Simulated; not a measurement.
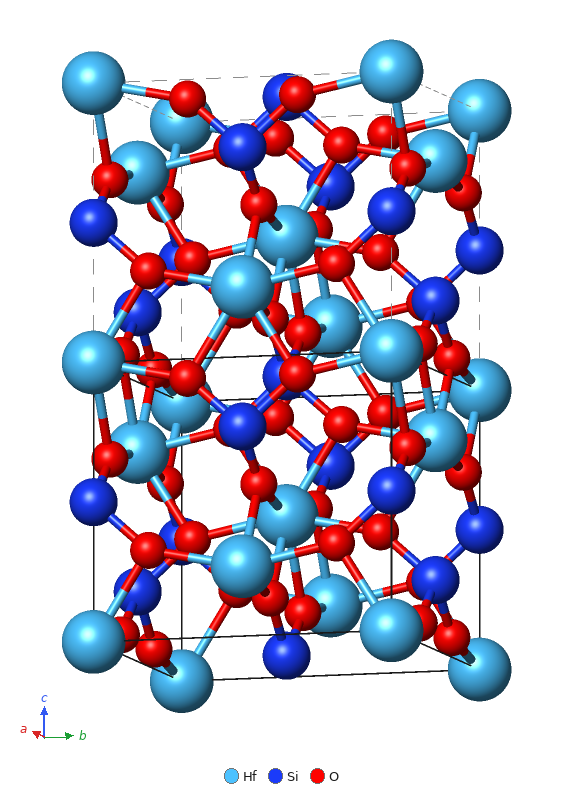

Shown here is a ball-and-stick view of the crystal, taken from a general direction. The solid box is one conventional unit cell, and 1×1×2 cells are shown.

HfSiO₄, space group I4_1/amd (No. 141), a = 6.58 Å, b = 6.58 Å, c = 5.97 Å, α = 90.00°, β = 90.00°, γ = 90.00°.

Method used: unnamed code, DFT, PBE with spin-orbit coupling, plane waves, PAW. It ran with an energy cutoff of 420 eV, k-points about 0.24 Å⁻¹ apart, no moments seeded, so the run stays non-magnetic, spinor wavefunctions.

> Is it conducting or gapped at this level?

An insulator at this level, with a gap of 5.42 eV, indirect; the smallest direct gap is 5.79 eV.

> Would the cell expand or shrink if it could?

The computed pressure is 6.2 GPa (compressed: it would expand).

The starting point was a structure listed in the Materials Project. Earlier steps of the study, as a rule a relaxation of our own, may have changed the cell and positions, so they can lie some per cent off the listed ones. It went into a calculation with the program.

At this level of theory the run's own cell isn't at rest (compressed, at 6 GPa), so its distances can differ from those at equilibrium, the more so the softer the solid.

Run time: the run behind this (12 atoms in its input) took 43 s of wall time on one NVIDIA H100 GPU, with 2 threads of AMD EPYC 7R13 (Zen 3). The host was shared, so the time is rough. The program was a development build.
